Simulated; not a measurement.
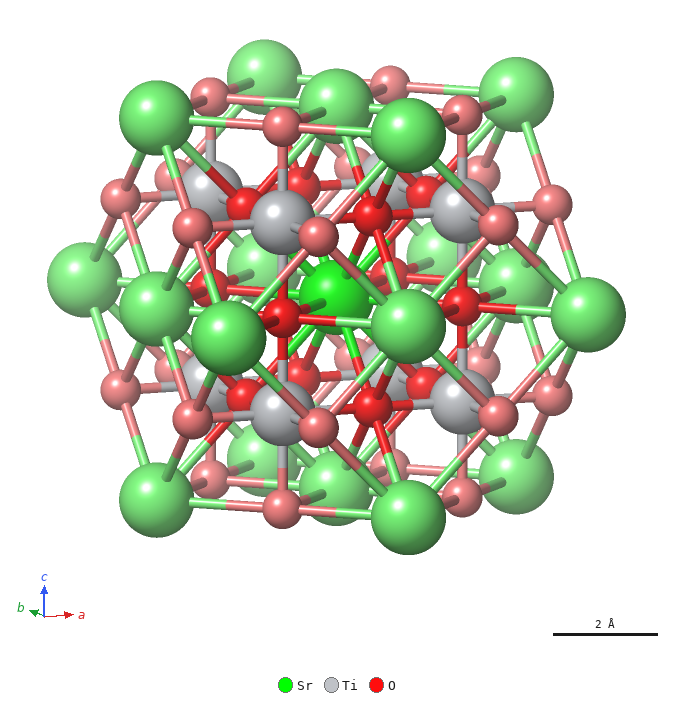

**Figure 1.** The structure (ball-and-stick view of the cell of the calculation, seen slightly off an axis; neighbours outside the cell are drawn fainter).

**Single-point calculation of SrTiO₃**

System: SrTiO₃ (Pm-3m, 5 atoms in the cell).
Method: DFT, PBE, plane waves, PAW, no spin polarisation.

The structure derives from an entry of the Crystallography Open Database.

The input
```yaml
crystal:
  lattice:
    - [3.7389009094, 0.0, 0.0]
    - [0.0, 3.7389009094, 0.0]
    - [0.0, 0.0, 3.7389009094]
  atoms:
    - { symbol: Sr, position: [0.5, 0.5, 0.5] }
    - { symbol: Ti, position: [0.0, 0.0, 0.0] }
    - { symbol: O, position: [0.5, 0.0, 0.0] }
    - { symbol: O, position: [0.0, 0.5, 0.0] }
    - { symbol: O, position: [0.0, 0.0, 0.5] }
basis:
  ecutwfc: 240.0
kpoints:
  mp_grid: { grid: [8, 8, 8] }
hamiltonian:
  xc: pbe
scf:
  occupations: { method: fixed }
output:
  forces: true
  stress: true
  eigenvalues: true
  write_density: true
  write_potential: true
  elf: true
  volumetric_format: npy
```

Launched with:
```bash
dft run input.yaml --threads 1 --pin off --max-ram 2560MiB --backend cpu --events-out ev --progress --plain --runs-dir out
```

Log
```
Warning: basis.ecutwfc = 240 eV is below the records' recommended 420 eV, and the density's cutoff is lower with it unless basis.ecutrho_ratio is high enough to keep the records' density cutoff: compare with a run at a higher cutoff
Engine: dft, x86_64-unknown-linux-gnu
Pseudopotentials: kind: paw
Pseudopotential: Sr, paw, valence charge 10, recommended cutoff 420 eV (normal), Sr.paw
Pseudopotential: Ti, paw, valence charge 12, recommended cutoff 420 eV (normal), Ti.paw
Pseudopotential: O, paw, valence charge 6, recommended cutoff 420 eV (normal), O.paw
Functional definition: PBE
  parameter kappa = 0.804
  parameter beta = 0.06672455060314922
  exchange = pbe_x(kappa = kappa, mu = beta*pi^2/3)
  correlation = pbe_c(beta = beta)
Crystal: 5 atoms, lattice volume = 52.268 Å³
Basis set: ecut = 240 eV, 461 PW (Γ), exchange–correlation on 40×40×40 points (8 copies of the dense FFT grid, shifted against one another)
Bands: 25, of which v1, the nominal top of the filled ones, is band 20 counted from 1 (19 counted from 0)
Symmetry: 48 space group operations
Space group: Pm-3m (ITA 221), of the structure as read, at distance tolerance 3.7e-5 Å
k-points: 35 of 512
Non-local potential: Sr, projectors of the file, l = 0: 3, l = 1: 2, l = 2: 2
Non-local potential: Ti, projectors of the file, l = 0: 3, l = 1: 2, l = 2: 3, l = 3: 1
Non-local potential: O, projectors of the file, l = 0: 2, l = 1: 2, l = 2: 1
PAW form: soft (Blöchl's): semilocal exchange-correlation on the pseudo side does not see the compensation charge
PAW one-centre angular grid: Sr, 110 points (default); XC on 64 Gauss nodes
PAW one-centre angular grid: Ti, 590 points (default); XC on 64 Gauss nodes
PAW one-centre angular grid: O, 110 points (default); XC on 64 Gauss nodes
Initial density: superposition of atomic densities (neutral atoms: chi_scale 0, normalization atom), corrected by the library's trained network
Initial wavefunctions: pseudopotential atomic-orbital guess
Functional: x = pbe(κ = 0.804, μ = 0.2195149727645171), c = pbe(β = 0.06672455060314922)
SCF iter   1: F=—  HF=-7745.887727 eV  |F-HF|=—  |Δ(HF+E_count)|=         —  Δρ=6.66e-2  dr2=7.63e-1  ethr=1.77e-3  ⟨swp⟩=4.7  Hψ=3727  notcnv=0  defer=80
preconditioner: auto → Resta (q_TF=auto, 2.609 Å⁻¹)  ε∞=5.5  [insulator: Δε(μ)=1.724 eV  Ē_g=13.316 eV  n_scr=18 (ndim 8)  ℏωp=28.1 eV  f_vac=0.000  ε∞_Penn≈5.5]
SCF iter   2: F=—  HF=-7745.667660 eV  |F-HF|=—  |Δ(HF+E_count)|=   2.20e-1  Δρ=2.40e-2  dr2=8.98e-2  ethr=1.77e-3  ⟨swp⟩=2.0  Hψ=1748  notcnv=0  defer=77
SCF iter   3: F=—  HF=-7745.666412 eV  |F-HF|=—  |Δ(HF+E_count)|=   1.25e-3  Δρ=1.14e-2  dr2=1.44e-2  ethr=2.25e-4  ⟨swp⟩=2.0  Hψ=1634  notcnv=0  defer=77
SCF iter   4: F=—  HF=-7745.672242 eV  |F-HF|=—  |Δ(HF+E_count)|=   5.83e-3  Δρ=2.89e-3  dr2=1.75e-3  ethr=3.60e-5  ⟨swp⟩=2.0  Hψ=1234  notcnv=0  defer=96
SCF iter   5: F=—  HF=-7745.672491 eV  |F-HF|=—  |Δ(HF+E_count)|=   2.48e-4  Δρ=2.29e-4  dr2=1.54e-5  ethr=4.39e-6  ⟨swp⟩=2.0  Hψ=1239  notcnv=0  defer=97
SCF iter   6: F=—  HF=-7745.663922 eV  |F-HF|=—  |Δ(HF+E_count)|=   8.57e-3  Δρ=8.69e-5  dr2=1.24e-6  ethr=3.84e-8  ⟨swp⟩=2.8  Hψ=1623  notcnv=0  defer=67
SCF iter   7: F=-7745.663922 eV  HF=-7745.663922 eV  |F-HF|=8.85e-9  |Δ(HF+E_count)|=   1.34e-7  Δρ=2.39e-5  dr2=9.96e-8  ethr=2.50e-10  ⟨swp⟩=15.0  Hψ=6681  notcnv=0
SCF 1 converged in 7 iterations: F = -7745.663922 eV  dr2 = 9.96e-8
  greatest PAW one-centre occupation: 1.034 electrons in one spin orbital (limit 2), on the Ti atom at site 1 (counted from 0), in its partial waves of l = 1
SCF converged after 7 iterations
Free energy (F): -7745.663922 eV
Harris-Foulkes:  -7745.663922 eV  (|F-HF|=8.85e-9)
Internal energy: -7745.663922 eV  (E = F + TS)
E sigma→0 (E₀):  -7745.663922 eV
Fermi energy:    12.038685 eV
--- Per-component energies (eV) ---
  E_band       = -132.098340
  E_kinetic    = 1092.631205
  E_local      = -2203.550706  (includes V_loc(G=0)·N_el)
  E_nonlocal   = 324.840707
  E_hartree    = 777.318984
  E_xc         = -508.940129
  E_vxc        = -588.746191  (∫ρ·V_xc dr)
  E_paw        = -4208.257554  (= ΣΔE_a)
  E_vpaw       = -311.949772  (= ΣTr[D̂ρ^β])
  E_aug_tail   = 0.040691  (compensation charges beyond the density's cutoff)
  E_ewald      = -3019.747119
  E_smearing   = -0.000000  (= −TS)
  E_closure    = -0.000000  (closes the sum)
  Σ components = -7745.663922   (vs F -7745.663922, Δ=0.00e0)
--- Forces (eV/Å), atoms counted from 1 ---
  atom   1  Sr     0.00000000    -0.00000000    -0.00000000
  atom   2  Ti    -0.00000000    -0.00000000     0.00000000
  atom   3  O      0.00000000    -0.00000000    -0.00000000
  atom   4  O      0.00000000     0.00000000    -0.00000000
  atom   5  O      0.00000000     0.00000000     0.00000000
  max |Σ_I F_I| component: 2.42e-29 eV/Å
--- Stress (GPa, compression-positive) ---
       37.632512      -0.000000       0.000000
       -0.000000      37.632512       0.000000
       -0.000000       0.000000      37.632512
  P = ⅓ Tr σ = 37.6325 GPa (376.325 kbar)
--- Band table (eV; the first three rows and the last of 35) ---
  k-point 0: bands = ["-44.4154", "-20.6634", "-20.6634", "-20.6634", "-20.3689", "-6.3350", "-5.3128", "-5.3128", "-2.4111", "-2.4111", "-2.4111", "9.0190", "9.0190", "9.0190", "10.3869", "10.3869", "10.3869", "11.6579", "11.6579", "11.6579", "13.9881", "13.9881", "13.9881", "17.1029", "17.1029"]
  k-point 1: bands = ["-44.4134", "-20.6736", "-20.6394", "-20.6394", "-20.3410", "-6.3384", "-5.2987", "-5.2810", "-2.3976", "-2.3976", "-2.2922", "8.8208", "9.0221", "9.0221", "10.2307", "10.2307", "10.3039", "11.1311", "11.5544", "11.5544", "14.0852", "14.5113", "14.5113", "17.1667", "17.5798"]
  k-point 2: bands = ["-44.4118", "-20.7283", "-20.6352", "-20.6352", "-20.2927", "-6.4243", "-5.2769", "-5.1098", "-2.3699", "-2.3699", "-2.0359", "8.2298", "8.9575", "8.9575", "9.7782", "9.7782", "10.0576", "10.0650", "11.3700", "11.3700", "14.1572", "15.3671", "15.3671", "17.2154", "18.4909"]
  k-point 34: bands = ["-44.4033", "-20.7223", "-20.7223", "-20.7223", "-20.2480", "-4.6735", "-4.6735", "-4.6735", "-2.8516", "-2.8516", "-2.8516", "7.0839", "7.1345", "7.1345", "7.9279", "7.9279", "7.9279", "12.0387", "12.0387", "12.0387", "17.3809", "17.3809", "17.3809", "19.4448", "19.4448"]
```

Summary

```tsv
quantity	value
outcome	converged
space group (tolerance 0.01 Å)	Pm-3m (221)
electrons treated	40
free energy	−7745.6639 eV
Fermi energy	12.039 eV
gap on the k-point mesh	1.95 eV
pressure	37.63 GPa
largest force (length of the vector)	under 0.001 eV/Å
hardware	1 thread of AMD EPYC (Zen 3), 189 GiB of memory available, shared host
wall time	5.9 s
peak memory	0.32 GiB
```

Notes

Settings chosen away from the usual ones: volume x 0.88. These settings are looser than, or depart from, a standard set-up, so the numbers are not reference values for this system. The program warns: the cutoff is below the recommended one.
